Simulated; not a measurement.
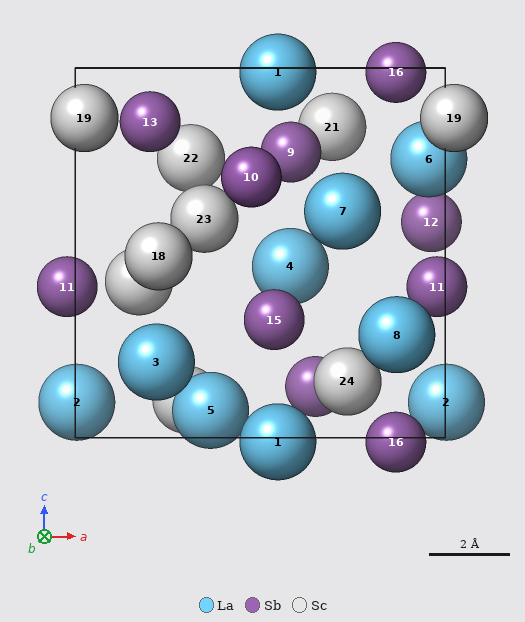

*The structure as given in the input (spheres-only view of the cell of the calculation, along the b axis; atoms are numbered from 1 in the order of the input).*

## LaScSb: geometry relaxation (part 1 of 3)

- system: LaScSb (disordered cell, 24 atoms in the cell)
- method: DFT PBEsol, scalar-relativistic, plane waves, PAW, no spin polarisation

The structure derives from a Materials Project entry. It belongs to a series of runs on one base structure; here: the quenched cell relaxed, volume free. Figures and captions count atoms from 1; the log counts them from 0 in places.

The input:
```yaml
crystal:
  lattice:
    - [9.3192762375, 0.0, 0.0]
    - [0.0, 9.3192762375, 0.0]
    - [0.0, 0.0, 9.3192762375]
  atoms:
    - { symbol: La, position: [0.5475307447, 0.2240998107, 0.9888732479] }
    - { symbol: La, position: [0.003691659, 0.787812704, 0.0958932897] }
    - { symbol: La, position: [0.2190708038, 0.3018600753, 0.2046202451] }
    - { symbol: La, position: [0.5815261934, 0.7322009581, 0.4632644527] }
    - { symbol: La, position: [0.3654604798, 0.5847731724, 0.0740783715] }
    - { symbol: La, position: [0.9558589648, 0.5503995864, 0.7542876425] }
    - { symbol: La, position: [0.7226694752, 0.2325392644, 0.6125997601] }
    - { symbol: La, position: [0.8692784385, 0.113597258, 0.2786193557] }
    - { symbol: Sb, position: [0.5829000789, 0.5420753111, 0.7725903772] }
    - { symbol: Sb, position: [0.4759585005, 0.0160296744, 0.7049057861] }
    - { symbol: Sb, position: [0.9777347871, 0.4244179664, 0.4085205566] }
    - { symbol: Sb, position: [0.9629539231, 0.8669826076, 0.584157492] }
    - { symbol: Sb, position: [0.2021138437, 0.2939599708, 0.8548479793] }
    - { symbol: Sb, position: [0.6495244615, 0.8652185749, 0.1385964565] }
    - { symbol: Sb, position: [0.5377313211, 0.3520168013, 0.3193270765] }
    - { symbol: Sb, position: [0.8668549645, 0.3073220179, 0.9880299381] }
    - { symbol: Sc, position: [0.1719992899, 0.6720330333, 0.4231568628] }
    - { symbol: Sc, position: [0.2248846826, 0.042678007, 0.4905166358] }
    - { symbol: Sc, position: [0.0243951479, 0.0332820904, 0.8645985609] }
    - { symbol: Sc, position: [0.3000225479, 0.942055656, 0.1031551895] }
    - { symbol: Sc, position: [0.6945734121, 0.840057822, 0.8408336723] }
    - { symbol: Sc, position: [0.3124854587, 0.7742842689, 0.7558521396] }
    - { symbol: Sc, position: [0.3488241139, 0.3890602023, 0.5924029443] }
    - { symbol: Sc, position: [0.7359132688, 0.5372376136, 0.1520659406] }
basis:
  ecutwfc: 420
kpoints:
  mp_grid: { grid: [1, 1, 1] }
hamiltonian:
  xc: pbesol
scf:
  occupations: { method: gaussian, width: 0.05 }
output:
  forces: true
  stress: true
  eigenvalues: true
relax:
  adjacent_minimum: "off"
  f_tol: 0.05
  max_steps: 45
  cell: { stress_tol: 0.3, fix: [shape] }
```

Machine: 8 threads of Arm Neoverse V1, 24 GiB of memory available, shared host.

Launch command:
```bash
dft run input.yaml --threads 8 --pin off --max-ram 14336MiB --backend cpu --events-out ev --progress --plain --runs-dir out
```

The program's output:
```
Engine: dft, aarch64-unknown-linux-gnu
Pseudopotentials: kind: paw
Pseudopotential: La, paw, valence charge 11, recommended cutoff 420 eV (normal), La.paw
Pseudopotential: Sb, paw, valence charge 15, recommended cutoff 420 eV (normal), Sb.paw
Pseudopotential: Sc, paw, valence charge 11, recommended cutoff 420 eV (normal), Sc.paw
Functional definition: PBEsol
  exchange = pbesol_x
  correlation = pbesol_c
Crystal: 24 atoms, lattice volume = 809.369 Å³
Basis set: ecut = 420 eV, 15791 PW (Γ), exchange–correlation on 128×128×128 points (8 copies of the dense FFT grid, shifted against one another)
Bands: 178, of which v1, the nominal top of the filled ones, is band 148 counted from 1 (147 counted from 0)
Symmetry: 1 space group operations
Space group: P1 (ITA 1), of the structure as read, at distance tolerance 9.3e-5 Å
k-points: 1
Non-local potential: La, projectors of the file, l = 0: 3, l = 1: 2, l = 2: 2, l = 3: 3
Non-local potential: Sb, projectors of the file, l = 0: 2, l = 1: 2, l = 2: 2, l = 3: 2
Non-local potential: Sc, projectors of the file, l = 0: 3, l = 1: 2, l = 2: 3, l = 3: 1
PAW form: soft (Blöchl's): semilocal exchange-correlation on the pseudo side does not see the compensation charge
PAW frozen core: La, regenerated for the run's functional, and the local potential with it (the file was generated under x = pbe(κ = 0.804, μ = 0.2195149727645171), c = pbe(β = 0.06672455060314922))
PAW frozen core: Sb, regenerated for the run's functional, and the local potential with it (the file was generated under x = pbe(κ = 0.804, μ = 0.2195149727645171), c = pbe(β = 0.06672455060314922))
PAW frozen core: Sc, regenerated for the run's functional, and the local potential with it (the file was generated under x = pbe(κ = 0.804, μ = 0.2195149727645171), c = pbe(β = 0.06672455060314922))
PAW one-centre angular grid: La, 590 points (default); XC on 64 Gauss nodes
PAW one-centre angular grid: Sb, 590 points (default); XC on 64 Gauss nodes
PAW one-centre angular grid: Sc, 590 points (default); XC on 64 Gauss nodes
Initial density: superposition of atomic densities (neutral atoms: chi_scale 0, normalization atom), corrected by the library's trained network
Initial wavefunctions: pseudopotential atomic-orbital guess
Functional: x = pbesol(κ = 0.804, μ = 0.12345679012345678), c = pbesol(β = 0.046)
SCF iter   1: F=—  HF=-117456.197923 eV  |F-HF|=—  |Δ(HF+E_count)|=         —  Δρ=8.87e-3  dr2=2.04e0  ethr=1.77e-3  ⟨swp⟩=10.0  Hψ=919  notcnv=0
preconditioner: auto → Resta (q_TF=auto, 2.307 Å⁻¹)  ε∞=11.2  [insulator: Δε(μ)=0.067 eV  Ē_g=3.831 eV  σ=0.050 eV  W_gap=0.65  n_scr=170 (ndim 8)  ℏωp=12.2 eV  f_vac=0.001  D(μ)=30.43/eV (n_scr^D=250)  ε∞_Penn≈11.2]
SCF iter   2: F=—  HF=-117456.084170 eV  |F-HF|=—  |Δ(HF+E_count)|=   1.14e-1  Δρ=4.17e-3  dr2=2.91e-1  ethr=6.89e-4  ⟨swp⟩=3.0  Hψ=237  notcnv=0  defer=19
preconditioner: auto → Kerker (q_TF=auto, 2.307 Å⁻¹)  [metal: Δε(μ)=0.047 eV  Ē_g=3.829 eV  σ=0.050 eV  W_gap=0.49  n_scr=170 (ndim 8)  ℏωp=12.2 eV  f_vac=0.001  D(μ)=38.84/eV (n_scr^D=364)]
SCF iter   3: F=—  HF=-117456.062504 eV  |F-HF|=—  |Δ(HF+E_count)|=   2.17e-2  Δρ=2.26e-3  dr2=8.42e-2  ethr=9.82e-5  ⟨swp⟩=2.0  Hψ=184  notcnv=0  defer=19
SCF iter   4: F=—  HF=-117456.052529 eV  |F-HF|=—  |Δ(HF+E_count)|=   9.98e-3  Δρ=5.76e-4  dr2=7.34e-3  ethr=2.84e-5  ⟨swp⟩=2.0  Hψ=303  notcnv=0  defer=19
SCF iter   5: F=—  HF=-117456.051935 eV  |F-HF|=—  |Δ(HF+E_count)|=   5.93e-4  Δρ=2.25e-4  dr2=1.15e-3  ethr=2.48e-6  ⟨swp⟩=2.0  Hψ=180  notcnv=0  defer=19
SCF iter   6: F=—  HF=-117456.051844 eV  |F-HF|=—  |Δ(HF+E_count)|=   9.12e-5  Δρ=8.42e-5  dr2=2.01e-4  ethr=3.89e-7  ⟨swp⟩=2.0  Hψ=196  notcnv=0  defer=19
SCF iter   7: F=—  HF=-117456.051818 eV  |F-HF|=—  |Δ(HF+E_count)|=   2.64e-5  Δρ=3.39e-5  dr2=2.75e-5  ethr=6.78e-8  ⟨swp⟩=2.0  Hψ=292  notcnv=0  defer=19
SCF iter   8: F=—  HF=-117456.052677 eV  |F-HF|=—  |Δ(HF+E_count)|=   8.59e-4  Δρ=1.38e-5  dr2=6.00e-6  ethr=9.30e-9  ⟨swp⟩=2.0  Hψ=327  notcnv=0  defer=19
SCF iter   9: F=—  HF=-117456.052676 eV  |F-HF|=—  |Δ(HF+E_count)|=   3.45e-7  Δρ=4.90e-6  dr2=6.86e-7  ethr=2.03e-9  ⟨swp⟩=2.0  Hψ=187  notcnv=0  defer=19
SCF iter  10: F=—  HF=-117456.052676 eV  |F-HF|=—  |Δ(HF+E_count)|=   4.28e-8  Δρ=2.27e-6  dr2=1.32e-7  ethr=2.32e-10  ⟨swp⟩=2.0  Hψ=308  notcnv=0  defer=19
SCF iter  11: F=-117456.052676 eV  HF=-117456.052676 eV  |F-HF|=1.87e-8  |Δ(HF+E_count)|=   8.11e-9  Δρ=9.71e-7  dr2=3.08e-8  ethr=3.38e-11  ⟨swp⟩=18.0  Hψ=969  notcnv=0
SCF 1 converged in 11 iterations: F = -117456.052676 eV  dr2 = 3.08e-8
  greatest PAW one-centre occupation: 0.998 electrons in one spin orbital (limit 2), on the Sc atom at site 19 (counted from 0), in its partial waves of l = 0
relax step   1: F+E_penalty+E_count = -117456.05267629 eV  Δ(F+E_penalty+E_count) = +0.000e0 eV  max|allowed force component| = 7.976e-1 eV/Å  Δτ_max = 0.0000 Å  P = -5.990 GPa  Ω = 809.369 Å³  fix = [alpha, beta, gamma, b/a, c/a]  reactions: b/a +0.222, c/a -0.462 GPa; alpha +0.184, beta +0.764, gamma -1.256 GPa/rad  (11 SCF iters, dr2 threshold 1.00e-7 eV, accepted)
Crystal: 24 atoms, lattice volume = 696.700 Å³
Basis set: ecut = 420 eV, 13613 PW (Γ), exchange–correlation on 128×128×128 points (8 copies of the dense FFT grid, shifted against one another)
Initial density: handed on by an earlier stage of this run
Initial wavefunctions: those handed on with the density
iter 1 solved again at ethr=2.60e-3 eV; its pass at ethr=3.10e-3 eV (dr2=7.69e0 eV) is discarded
SCF iter   1: F=—  HF=-117460.691429 eV  |F-HF|=—  |Δ(HF+E_count)|=         —  Δρ=1.35e-2  dr2=7.93e0  ethr=2.60e-3  ⟨swp⟩=1.0  Hψ=1194  notcnv=0
preconditioner: auto → Kerker (q_TF=auto, 2.366 Å⁻¹)  [metal: Δε(μ)=0.035 eV  Ē_g=4.056 eV  σ=0.050 eV  W_gap=0.38  n_scr=170 (ndim 8)  ℏωp=13.2 eV  f_vac=0.000  D(μ)=49.03/eV (n_scr^D=514)]
SCF iter   2: F=—  HF=-117460.038601 eV  |F-HF|=—  |Δ(HF+E_count)|=   6.53e-1  Δρ=7.08e-3  dr2=2.08e0  ethr=2.60e-3  ⟨swp⟩=5.0  Hψ=219  notcnv=0
SCF iter   3: F=—  HF=-117459.768333 eV  |F-HF|=—  |Δ(HF+E_count)|=   2.70e-1  Δρ=1.78e-3  dr2=8.36e-2  ethr=7.03e-4  ⟨swp⟩=3.0  Hψ=256  notcnv=0  defer=19
SCF iter   4: F=—  HF=-117459.755515 eV  |F-HF|=—  |Δ(HF+E_count)|=   1.28e-2  Δρ=7.17e-4  dr2=1.38e-2  ethr=2.82e-5  ⟨swp⟩=2.0  Hψ=302  notcnv=0  defer=19
SCF iter   5: F=—  HF=-117459.753628 eV  |F-HF|=—  |Δ(HF+E_count)|=   1.89e-3  Δρ=3.17e-4  dr2=2.54e-3  ethr=4.67e-6  ⟨swp⟩=2.0  Hψ=180  notcnv=0  defer=19
SCF iter   6: F=—  HF=-117459.753273 eV  |F-HF|=—  |Δ(HF+E_count)|=   3.54e-4  Δρ=1.15e-4  dr2=2.90e-4  ethr=8.57e-7  ⟨swp⟩=2.0  Hψ=196  notcnv=0  defer=19
SCF iter   7: F=—  HF=-117459.754121 eV  |F-HF|=—  |Δ(HF+E_count)|=   8.48e-4  Δρ=4.95e-5  dr2=5.93e-5  ethr=9.80e-8  ⟨swp⟩=2.0  Hψ=219  notcnv=0  defer=19
SCF iter   8: F=—  HF=-117459.754120 eV  |F-HF|=—  |Δ(HF+E_count)|=   1.27e-6  Δρ=2.08e-5  dr2=9.58e-6  ethr=2.00e-8  ⟨swp⟩=2.0  Hψ=231  notcnv=0  defer=19
SCF iter   9: F=-117459.754118 eV  HF=-117459.754120 eV  |F-HF|=1.23e-6  |Δ(HF+E_count)|=   3.86e-7  Δρ=9.42e-6  dr2=1.83e-6  ethr=8.11e-10  ⟨swp⟩=17.0  Hψ=1078  notcnv=0
SCF 2 converged in 9 iterations: F = -117459.754118 eV  dr2 = 1.83e-6
relax step   2: F+E_penalty+E_count = -117459.75411839 eV  Δ(F+E_penalty+E_count) = -3.701e0 eV  max|allowed force component| = 5.319e-1 eV/Å  Δτ_max = 0.1788 Å  P = -0.599 GPa  Ω = 696.700 Å³  energy of the carried Pulay correction = +1.010e-2 eV  fix = [alpha, beta, gamma, b/a, c/a]  reactions: b/a -0.039, c/a -0.007 GPa; alpha +0.322, beta +1.495, gamma -1.938 GPa/rad  (9 SCF iters, dr2 threshold 2.40e-6 eV, accepted)
[... from here on the SCF iterations and repeated set-up lines of each step are left out, up to the last step ...]
SCF 3 converged in 9 iterations: F = -117460.409090 eV  dr2 = 4.68e-7
relax step   3: F+E_penalty+E_count = -117460.40909030 eV  Δ(F+E_penalty+E_count) = -6.550e-1 eV  max|allowed force component| = 3.135e-1 eV/Å  Δτ_max = 0.1945 Å  P = +0.670 GPa  Ω = 671.273 Å³  energy of the carried Pulay correction = +1.259e-2 eV  fix = [alpha, beta, gamma, b/a, c/a]  reactions: b/a -0.388, c/a +0.081 GPa; alpha +0.396, beta +1.353, gamma -1.784 GPa/rad  (9 SCF iters, dr2 threshold 2.40e-6 eV, accepted)
SCF 4 converged in 7 iterations: F = -117460.725190 eV  dr2 = 1.95e-6
relax step   4: F+E_penalty+E_count = -117460.72518973 eV  Δ(F+E_penalty+E_count) = -3.161e-1 eV  max|allowed force component| = 3.365e-1 eV/Å  Δτ_max = 0.1950 Å  P = +0.089 GPa  Ω = 673.993 Å³  energy of the carried Pulay correction = +1.232e-2 eV  fix = [alpha, beta, gamma, b/a, c/a]  reactions: b/a -0.512, c/a -0.012 GPa; alpha +0.549, beta +1.090, gamma -1.694 GPa/rad  (7 SCF iters, dr2 threshold 2.40e-6 eV, accepted)
SCF 5 converged in 8 iterations: F = -117461.024411 eV  dr2 = 2.90e-7
relax step   5: F+E_penalty+E_count = -117461.02441059 eV  Δ(F+E_penalty+E_count) = -2.992e-1 eV  max|allowed force component| = 3.736e-1 eV/Å  Δτ_max = 0.1951 Å  P = -0.098 GPa  Ω = 673.840 Å³  energy of the carried Pulay correction = +1.234e-2 eV  fix = [alpha, beta, gamma, b/a, c/a]  reactions: b/a -0.592, c/a +0.009 GPa; alpha +0.769, beta +1.048, gamma -1.536 GPa/rad  (8 SCF iters, dr2 threshold 2.40e-6 eV, accepted)
SCF 6 converged in 7 iterations: F = -117461.245541 eV  dr2 = 2.22e-6
relax step   6: F+E_penalty+E_count = -117461.24554125 eV  Δ(F+E_penalty+E_count) = -2.211e-1 eV  max|allowed force component| = 3.002e-1 eV/Å  Δτ_max = 0.1957 Å  P = -0.082 GPa  Ω = 672.735 Å³  energy of the carried Pulay correction = +1.245e-2 eV  fix = [alpha, beta, gamma, b/a, c/a]  reactions: b/a -0.575, c/a +0.102 GPa; alpha +1.000, beta +1.201, gamma -1.410 GPa/rad  (7 SCF iters, dr2 threshold 2.40e-6 eV, accepted)
SCF 7 converged in 7 iterations: F = -117461.398578 eV  dr2 = 1.24e-6
relax step   7: F+E_penalty+E_count = -117461.39857789 eV  Δ(F+E_penalty+E_count) = -1.530e-1 eV  max|allowed force component| = 3.929e-1 eV/Å  Δτ_max = 0.1957 Å  P = -0.062 GPa  Ω = 672.115 Å³  energy of the carried Pulay correction = +1.251e-2 eV  fix = [alpha, beta, gamma, b/a, c/a]  reactions: b/a -0.491, c/a +0.284 GPa; alpha +1.098, beta +1.513, gamma -1.219 GPa/rad  (7 SCF iters, dr2 threshold 2.40e-6 eV, accepted)
SCF 8 converged in 7 iterations: F = -117461.538315 eV  dr2 = 1.53e-6
relax step   8: F+E_penalty+E_count = -117461.53831482 eV  Δ(F+E_penalty+E_count) = -1.397e-1 eV  max|allowed force component| = 4.139e-1 eV/Å  Δτ_max = 0.1953 Å  P = -0.012 GPa  Ω = 670.656 Å³  energy of the carried Pulay correction = +1.266e-2 eV  fix = [alpha, beta, gamma, b/a, c/a]  reactions: b/a -0.504, c/a +0.445 GPa; alpha +1.138, beta +1.752, gamma -1.084 GPa/rad  (7 SCF iters, dr2 threshold 2.40e-6 eV, accepted)
SCF 9 converged in 7 iterations: F = -117461.681082 eV  dr2 = 1.33e-6
relax step   9: F+E_penalty+E_count = -117461.68108158 eV  Δ(F+E_penalty+E_count) = -1.428e-1 eV  max|allowed force component| = 3.331e-1 eV/Å  Δτ_max = 0.1962 Å  P = +0.012 GPa  Ω = 669.554 Å³  energy of the carried Pulay correction = +1.277e-2 eV  fix = [alpha, beta, gamma, b/a, c/a]  reactions: b/a -0.615, c/a +0.691 GPa; alpha +1.111, beta +2.032, gamma -0.880 GPa/rad  (7 SCF iters, dr2 threshold 2.40e-6 eV, accepted)
SCF 10 converged in 7 iterations: F = -117461.828879 eV  dr2 = 1.16e-6
relax step  10: F+E_penalty+E_count = -117461.82887877 eV  Δ(F+E_penalty+E_count) = -1.478e-1 eV  max|allowed force component| = 3.000e-1 eV/Å  Δτ_max = 0.1953 Å  P = +0.042 GPa  Ω = 668.702 Å³  energy of the carried Pulay correction = +1.285e-2 eV  fix = [alpha, beta, gamma, b/a, c/a]  reactions: b/a -0.748, c/a +0.964 GPa; alpha +1.015, beta +2.296, gamma -0.553 GPa/rad  (7 SCF iters, dr2 threshold 2.40e-6 eV, accepted)
SCF 11 converged in 7 iterations: F = -117461.984863 eV  dr2 = 1.07e-6
relax step  11: F+E_penalty+E_count = -117461.98486344 eV  Δ(F+E_penalty+E_count) = -1.560e-1 eV  max|allowed force component| = 3.089e-1 eV/Å  Δτ_max = 0.1912 Å  P = +0.010 GPa  Ω = 668.287 Å³  energy of the carried Pulay correction = +1.289e-2 eV  fix = [alpha, beta, gamma, b/a, c/a]  reactions: b/a -0.813, c/a +1.179 GPa; alpha +0.883, beta +2.508, gamma -0.136 GPa/rad  (7 SCF iters, dr2 threshold 2.40e-6 eV, accepted)
SCF 12 converged in 7 iterations: F = -117462.113207 eV  dr2 = 7.69e-7
relax step  12: F+E_penalty+E_count = -117462.11320664 eV  Δ(F+E_penalty+E_count) = -1.283e-1 eV  max|allowed force component| = 2.581e-1 eV/Å  Δτ_max = 0.1930 Å  P = -0.037 GPa  Ω = 667.686 Å³  energy of the carried Pulay correction = +1.295e-2 eV  fix = [alpha, beta, gamma, b/a, c/a]  reactions: b/a -0.867, c/a +1.256 GPa; alpha +0.796, beta +2.663, gamma +0.272 GPa/rad  (7 SCF iters, dr2 threshold 2.40e-6 eV, accepted)
SCF 13 converged in 7 iterations: F = -117462.213181 eV  dr2 = 8.14e-7
relax step  13: F+E_penalty+E_count = -117462.21318057 eV  Δ(F+E_penalty+E_count) = -9.997e-2 eV  max|allowed force component| = 2.155e-1 eV/Å  Δτ_max = 0.1949 Å  P = -0.034 GPa  Ω = 666.321 Å³  energy of the carried Pulay correction = +1.309e-2 eV  fix = [alpha, beta, gamma, b/a, c/a]  reactions: b/a -0.986, c/a +1.242 GPa; alpha +0.876, beta +2.757, gamma +0.548 GPa/rad  (7 SCF iters, dr2 threshold 2.40e-6 eV, accepted)
SCF 14 converged in 7 iterations: F = -117462.301291 eV  dr2 = 8.11e-7
relax step  14: F+E_penalty+E_count = -117462.30129088 eV  Δ(F+E_penalty+E_count) = -8.811e-2 eV  max|allowed force component| = 1.928e-1 eV/Å  Δτ_max = 0.1919 Å  P = -0.001 GPa  Ω = 665.052 Å³  energy of the carried Pulay correction = +1.322e-2 eV  fix = [alpha, beta, gamma, b/a, c/a]  reactions: b/a -1.108, c/a +1.246 GPa; alpha +0.978, beta +2.809, gamma +0.680 GPa/rad  (7 SCF iters, dr2 threshold 2.40e-6 eV, accepted)
SCF 15 converged in 7 iterations: F = -117462.368637 eV  dr2 = 6.13e-7
```

Timing: the PBEsol cell relaxation behind this (24 atoms in its input) needed 1.9 min of wall time on 8 threads of Arm Neoverse V1. The machine was shared with other jobs. The program was a development build.
